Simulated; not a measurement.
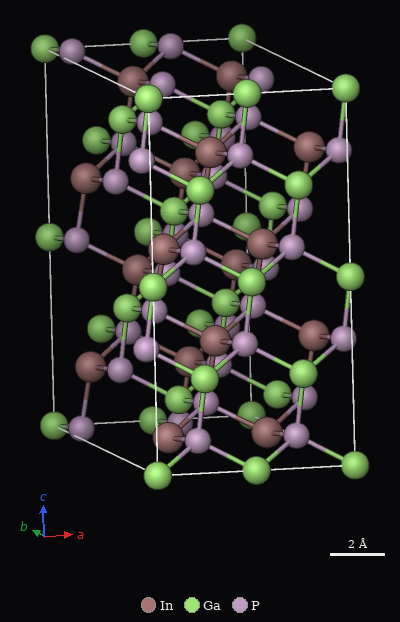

The input geometry (ball-and-stick view of the cell of the calculation, seen slightly off an axis). An atom can appear more than once, as a periodic image.

## InGaP₂: single-point calculation (part 1 of 2)

System: InGaP₂ (R3m, 64 atoms in the cell).
Method: DFT PBE, scalar-relativistic, plane waves, PAW, no spin polarisation.

The structure derives from a Materials Project entry.

The input:
```yaml
crystal:
  lattice:
    - [8.109488, 1.0e-06, -1.0e-06]
    - [2.027372, 1.170504, -13.268686]
    - [0.0, 14.046044, -1.0e-06]
  atoms:
    - { symbol: In, position: [0.187593, 0.249628, 0.062531] }
    - { symbol: In, position: [0.687593, 0.249628, 0.062531] }
    - { symbol: In, position: [0.437593, 0.249628, 0.312531] }
    - { symbol: In, position: [0.562593, 0.749628, 0.187531] }
    - { symbol: In, position: [0.937593, 0.249629, 0.312531] }
    - { symbol: In, position: [0.062593, 0.749628, 0.187531] }
    - { symbol: In, position: [0.687593, 0.249628, 0.562531] }
    - { symbol: In, position: [0.812593, 0.749628, 0.437531] }
    - { symbol: In, position: [0.187593, 0.249629, 0.562531] }
    - { symbol: In, position: [0.312593, 0.749628, 0.437531] }
    - { symbol: In, position: [0.937593, 0.249628, 0.812531] }
    - { symbol: In, position: [0.062593, 0.749628, 0.687531] }
    - { symbol: In, position: [0.437593, 0.249629, 0.812531] }
    - { symbol: In, position: [0.562593, 0.749628, 0.687531] }
    - { symbol: In, position: [0.312593, 0.749628, 0.937531] }
    - { symbol: In, position: [0.812593, 0.749628, 0.937531] }
    - { symbol: Ga, position: [8.2e-05, 0.999672, 2.7e-05] }
    - { symbol: Ga, position: [0.500082, 0.999673, 2.7e-05] }
    - { symbol: Ga, position: [0.250082, 0.999672, 0.250027] }
    - { symbol: Ga, position: [0.375082, 0.499672, 0.125027] }
    - { symbol: Ga, position: [0.750082, 0.999673, 0.250027] }
    - { symbol: Ga, position: [0.875082, 0.499672, 0.125027] }
    - { symbol: Ga, position: [0.500082, 0.999672, 0.500027] }
    - { symbol: Ga, position: [0.625082, 0.499672, 0.375027] }
    - { symbol: Ga, position: [8.2e-05, 0.999673, 0.500027] }
    - { symbol: Ga, position: [0.125082, 0.499672, 0.375027] }
    - { symbol: Ga, position: [0.750082, 0.999672, 0.750027] }
    - { symbol: Ga, position: [0.875082, 0.499672, 0.625027] }
    - { symbol: Ga, position: [0.250082, 0.999673, 0.750027] }
    - { symbol: Ga, position: [0.375082, 0.499673, 0.625027] }
    - { symbol: Ga, position: [0.125082, 0.499672, 0.875027] }
    - { symbol: Ga, position: [0.625082, 0.499672, 0.875027] }
    - { symbol: P, position: [0.044841, 0.820636, 0.014947] }
    - { symbol: P, position: [0.544841, 0.820637, 0.014947] }
    - { symbol: P, position: [0.294841, 0.820636, 0.264947] }
    - { symbol: P, position: [0.419841, 0.320636, 0.139947] }
    - { symbol: P, position: [0.794841, 0.820637, 0.264947] }
    - { symbol: P, position: [0.919841, 0.320636, 0.139947] }
    - { symbol: P, position: [0.544841, 0.820636, 0.514947] }
    - { symbol: P, position: [0.669841, 0.320636, 0.389947] }
    - { symbol: P, position: [0.044841, 0.820637, 0.514947] }
    - { symbol: P, position: [0.169841, 0.320636, 0.389947] }
    - { symbol: P, position: [0.794841, 0.820636, 0.764947] }
    - { symbol: P, position: [0.919841, 0.320636, 0.639947] }
    - { symbol: P, position: [0.294841, 0.820637, 0.764947] }
    - { symbol: P, position: [0.419841, 0.320636, 0.639947] }
    - { symbol: P, position: [0.169841, 0.320636, 0.889947] }
    - { symbol: P, position: [0.669841, 0.320636, 0.889947] }
    - { symbol: P, position: [0.236235, 0.055061, 0.078745] }
    - { symbol: P, position: [0.736235, 0.055061, 0.078745] }
    - { symbol: P, position: [0.486235, 0.055061, 0.328745] }
    - { symbol: P, position: [0.611235, 0.555061, 0.203745] }
    - { symbol: P, position: [0.986235, 0.055061, 0.328745] }
    - { symbol: P, position: [0.111235, 0.555061, 0.203745] }
    - { symbol: P, position: [0.736235, 0.055061, 0.578745] }
    - { symbol: P, position: [0.861235, 0.555061, 0.453745] }
    - { symbol: P, position: [0.236235, 0.055061, 0.578745] }
    - { symbol: P, position: [0.361235, 0.555061, 0.453745] }
    - { symbol: P, position: [0.986235, 0.055061, 0.828745] }
    - { symbol: P, position: [0.111235, 0.555061, 0.703745] }
    - { symbol: P, position: [0.486235, 0.055061, 0.828745] }
    - { symbol: P, position: [0.611235, 0.555061, 0.703745] }
    - { symbol: P, position: [0.361235, 0.555061, 0.953745] }
    - { symbol: P, position: [0.861235, 0.555061, 0.953745] }
basis:
  ecutwfc: 420
  fft_grid_basis: typed
kpoints:
  mp_grid: { grid: [2, 1, 1] }
hamiltonian:
  xc: pbe
  pseudopotentials: { kind: paw }
scf:
  occupations: { method: gaussian, width: 0.05 }
output:
  forces: true
  stress: false
  eigenvalues: true
  bader: false
  write_density: true
  volumetric_format: npy
```

Run on 8 threads of Intel Xeon (Sapphire Rapids), 32 GiB of memory available, shared host.

Launched with:
```bash
dft run input.yaml --threads 8 --pin off --max-ram 16384MiB --backend cpu --events-out ev --progress --plain --runs-dir out
```

What the program printed:
```
Warning: the atoms were moved onto the symmetric positions of the space group found under crystal.symmetry.tolerance 1.0e-5 (fractional; no operation is sought that the atoms, as they stand in a round, miss by more than twice it, and no atom is moved by as much as it), and the run uses the moved positions. Before a round's move an operation carried an atom to 1.35e-5 Å from where it should land, the largest such distance. Atom 4 (counting from 0) moved farthest, by 1.09e-5 Å; the longest move in fractions of the cell, of whichever atom, is 0.08 of the tolerance, in 1 round. To run the atoms as typed, lower crystal.symmetry.tolerance until the operations that they miss are no longer found, or set crystal.symmetry.detect: false (a key that needs symmetry detection or time reversal refuses this as the deck is read). The positions used, in the order of the run's atom list: position: [0.187593, 0.2496281875, 0.062531]; position: [0.687593, 0.2496281875, 0.062531]; position: [0.437593, 0.2496281875, 0.312531]; position: [0.562593, 0.7496281874999999, 0.187531]; position: [0.937593, 0.2496281875, 0.312531]; position: [0.062593, 0.7496281874999999, 0.187531]; position: [0.687593, 0.2496281875, 0.562531]; position: [0.812593, 0.7496281874999999, 0.437531]; position: [0.187593, 0.2496281875, 0.562531]; position: [0.312593, 0.7496281874999999, 0.437531]; position: [0.937593, 0.2496281875, 0.812531]; position: [0.062593, 0.7496281874999999, 0.687531]; position: [0.437593, 0.2496281875, 0.812531]; position: [0.562593, 0.7496281874999999, 0.687531]; position: [0.312593, 0.7496281874999999, 0.937531]; position: [0.812593, 0.7496281874999999, 0.937531]; position: [8.2e-5, 0.9996723125, 2.7e-5]; position: [0.500082, 0.9996723125, 2.7e-5]; position: [0.250082, 0.9996723125, 0.250027]; position: [0.375082, 0.4996723125, 0.125027]; position: [0.750082, 0.9996723125, 0.250027]; position: [0.875082, 0.4996723125, 0.125027]; position: [0.500082, 0.9996723125, 0.500027]; position: [0.625082, 0.4996723125, 0.375027]; position: [8.2e-5, 0.9996723125, 0.500027]; position: [0.125082, 0.4996723125, 0.375027]; position: [0.750082, 0.9996723125, 0.750027]; position: [0.875082, 0.4996723125, 0.625027]; position: [0.250082, 0.9996723125, 0.750027]; position: [0.375082, 0.4996723125, 0.625027]; position: [0.125082, 0.4996723125, 0.875027]; position: [0.625082, 0.4996723125, 0.875027]; position: [0.044841, 0.82063625, 0.014947]; position: [0.544841, 0.82063625, 0.014947]; position: [0.294841, 0.82063625, 0.264947]; position: [0.419841, 0.32063625, 0.139947]; position: [0.794841, 0.82063625, 0.264947]; position: [0.919841, 0.32063625, 0.139947]; position: [0.544841, 0.82063625, 0.514947]; position: [0.669841, 0.32063625, 0.389947]; position: [0.044841, 0.82063625, 0.514947]; position: [0.169841, 0.32063625, 0.389947]; position: [0.794841, 0.82063625, 0.764947]; position: [0.919841, 0.32063625, 0.639947]; position: [0.294841, 0.82063625, 0.764947]; position: [0.419841, 0.32063625, 0.639947]; position: [0.169841, 0.32063625, 0.889947]; position: [0.669841, 0.32063625, 0.889947]; position: [0.236235, 0.055061, 0.078745]; position: [0.736235, 0.055061, 0.078745]; position: [0.486235, 0.055061, 0.328745]; position: [0.611235, 0.555061, 0.203745]; position: [0.986235, 0.055061, 0.328745]; position: [0.111235, 0.555061, 0.203745]; position: [0.736235, 0.055061, 0.578745]; position: [0.861235, 0.555061, 0.453745]; position: [0.236235, 0.055061, 0.578745]; position: [0.361235, 0.555061, 0.453745]; position: [0.986235, 0.055061, 0.828745]; position: [0.111235, 0.555061, 0.703745]; position: [0.486235, 0.055061, 0.828745]; position: [0.611235, 0.555061, 0.703745]; position: [0.361235, 0.555061, 0.953745]; position: [0.861235, 0.555061, 0.953745];
Engine: dft, x86_64-unknown-linux-gnu
Pseudopotentials: kind: paw
Pseudopotential: In, paw, valence charge 13, recommended cutoff 420 eV (normal), In.paw
Pseudopotential: Ga, paw, valence charge 13, recommended cutoff 420 eV (normal), Ga.paw
Pseudopotential: P, paw, valence charge 5, recommended cutoff 420 eV (normal), P.paw
Functional definition: PBE
  parameter kappa = 0.804
  parameter beta = 0.06672455060314922
  exchange = pbe_x(kappa = kappa, mu = beta*pi^2/3)
  correlation = pbe_c(beta = beta)
Crystal: 64 atoms, lattice volume = 1511.386 Å³
Basis set: ecut = 420 eV, 29543 PW (Γ), exchange–correlation on 120×192×192 points (8 copies of the dense FFT grid, shifted against one another)
Bands: 352, of which v1, the nominal top of the filled ones, is band 288 counted from 1 (287 counted from 0)
Symmetry: 16 space group operations
Space group: R3m (ITA 160), of the structure as read, at distance tolerance 1.1e-4 Å
k-points: 2
Non-local potential: In, projectors of the file, l = 0: 2, l = 1: 2, l = 2: 2, l = 3: 2
Non-local potential: Ga, projectors of the file, l = 0: 2, l = 1: 2, l = 2: 3, l = 3: 1
Non-local potential: P, projectors of the file, l = 0: 2, l = 1: 2, l = 2: 2
PAW form: soft (Blöchl's): semilocal exchange-correlation on the pseudo side does not see the compensation charge
PAW one-centre angular grid: In, 590 points (default); XC on 64 Gauss nodes
PAW one-centre angular grid: Ga, 590 points (default); XC on 64 Gauss nodes
PAW one-centre angular grid: P, 110 points (default); XC on 64 Gauss nodes
Initial density: superposition of atomic densities (neutral atoms: chi_scale 0, normalization atom), corrected by the library's trained network
Initial wavefunctions: pseudopotential atomic-orbital guess
Functional: x = pbe(κ = 0.804, μ = 0.2195149727645171), c = pbe(β = 0.06672455060314922)
SCF iter   1: F=—  HF=-174293.620212 eV  |F-HF|=—  |Δ(HF+E_count)|=         —  Δρ=1.49e-3  dr2=7.47e-2  ethr=1.77e-3  ⟨swp⟩=8.0  Hψ=3161  notcnv=0  defer=9
preconditioner: auto → Resta (q_TF=auto, 2.323 Å⁻¹)  ε∞=3.9  [insulator: Δε(μ)=0.580 eV  Ē_g=13.429 eV  σ=0.050 eV  W_gap=1.00  n_scr=304 (ndim 8)  ℏωp=22.9 eV  f_vac=0.021  D(μ)=0.00/eV (n_scr^D=0)  ε∞_Penn≈3.9]
SCF iter   2: F=—  HF=-174293.575502 eV  |F-HF|=—  |Δ(HF+E_count)|=   4.47e-2  Δρ=7.29e-4  dr2=1.52e-2  ethr=1.30e-5  ⟨swp⟩=3.0  Hψ=1479  notcnv=0  defer=49
SCF iter   3: F=—  HF=-174293.574770 eV  |F-HF|=—  |Δ(HF+E_count)|=   7.32e-4  Δρ=4.11e-4  dr2=2.80e-3  ethr=2.63e-6  ⟨swp⟩=2.0  Hψ=1167  notcnv=0  defer=15
automatic band count: iteration 3 solves 333 bands in place of 352: the levels show a gap, and the empty bands left out lie too high to hold charge; the band table lists the bands solved (type scf.n_extra_bands for more)
SCF iter   4: F=—  HF=-174293.574434 eV  |F-HF|=—  |Δ(HF+E_count)|=   3.36e-4  Δρ=1.48e-4  dr2=5.56e-4  ethr=4.87e-7  ⟨swp⟩=2.0  Hψ=1165  notcnv=0  defer=15
SCF iter   5: F=—  HF=-174293.574992 eV  |F-HF|=—  |Δ(HF+E_count)|=   5.59e-4  Δρ=5.05e-5  dr2=5.69e-5  ethr=9.65e-8  ⟨swp⟩=2.0  Hψ=847  notcnv=0  defer=15
SCF iter   6: F=—  HF=-174293.575046 eV  |F-HF|=—  |Δ(HF+E_count)|=   5.42e-5  Δρ=1.43e-5  dr2=3.98e-6  ethr=9.87e-9  ⟨swp⟩=2.0  Hψ=1130  notcnv=0  defer=15
SCF iter   7: F=—  HF=-174293.575055 eV  |F-HF|=—  |Δ(HF+E_count)|=   8.23e-6  Δρ=3.05e-6  dr2=1.94e-7  ethr=6.92e-10  ⟨swp⟩=4.0  Hψ=1486  notcnv=0  defer=15
SCF iter   8: F=-174293.575055 eV  HF=-174293.575055 eV  |F-HF|=4.66e-10  |Δ(HF+E_count)|=   1.92e-7  Δρ=9.15e-7  dr2=1.81e-8  ethr=1.74e-11  ⟨swp⟩=12.0  Hψ=2810  notcnv=0
SCF 1 converged in 8 iterations: F = -174293.575055 eV  dr2 = 1.81e-8
  greatest PAW one-centre occupation: 0.994 electrons in one spin orbital (limit 2), on the Ga atom at site 31 (counted from 0), in its partial waves of l = 2
```

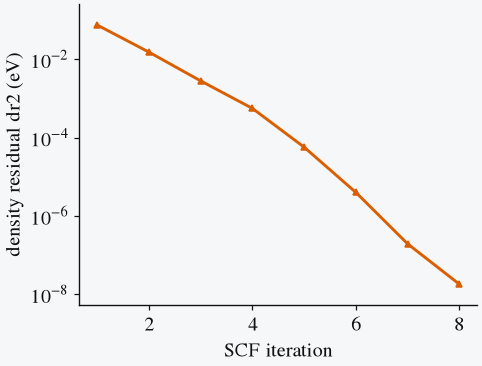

Convergence of the self-consistent field: density residual dr2 against the SCF iteration. The residual falls at every step.

```
SCF converged after 8 iterations
Free energy (F): -174293.575055 eV
Harris-Foulkes:  -174293.575055 eV  (|F-HF|=4.66e-10)
Internal energy: -174293.575055 eV  (E = F + TS)
E sigma→0 (E₀):  -174293.575055 eV
Fermi energy:    6.925902 eV
--- Per-component energies (eV) ---
  E_band       = -1996.114167
  E_kinetic    = 7963.008033
  E_local      = -58645.877904  (includes V_loc(G=0)·N_el)
  E_nonlocal   = 13767.224712
  E_hartree    = 25540.204357
  E_xc         = -6497.511426
  E_vxc        = -4435.324288  (∫ρ·V_xc dr)
  E_paw        = -116549.893941  (= ΣΔE_a)
  E_vpaw       = -11725.557091  (= ΣTr[D̂ρ^β])
  E_aug_tail   = -0.001272  (compensation charges beyond the density's cutoff)
  E_ewald      = -39870.727614
  E_smearing   = -0.000000  (= −TS)
  E_closure    = 0.000000  (closes the sum)
  Σ components = -174293.575055   (vs F -174293.575055, Δ=0.00e0)
```

Cost: the run behind this (64 atoms in its input) took 19 s (wall time) on 8 threads of Intel Xeon Platinum 8488C (Sapphire Rapids). The machine was shared with other jobs. The program was a development build.
